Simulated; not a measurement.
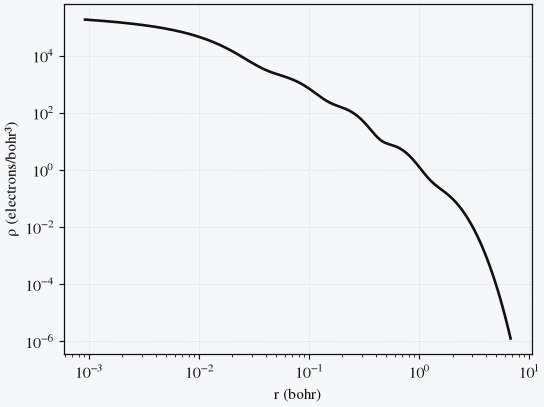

System: the caesium ion Cs⁺, configuration [Xe]. Computed with the in-house radial solver: scalar-relativistic Kohn-Sham, r2SCAN, spin-polarised, spherical densities, finite nucleus.

```
Z 55
configuration [Xe] 6s0 4f0 5d0 6p0
relativity scalar-relativistic
functional r2scan,r2scan
spin polarised
nucleus finite rms 4.8041 fm
c 137.035999084
```

Launched within a batch that task.json describes:
```bash
python run_ks.py task.json out
```

The plot shows the electron density ρ(r) on a logarithmic scale.

Read the plot.

Answer. The density falls from 180000 electrons/bohr³ at the inner end (r = 0.00092 bohr) to 0.001 at r = 4.02 bohr, a common measure of the size of an atom or ion. The steps in the slope mark the shells; the radial density has its minima at 0.035, 0.15 and 0.48 bohr.

The run behind this took 0.18 s of wall time on one thread (processor not recorded).
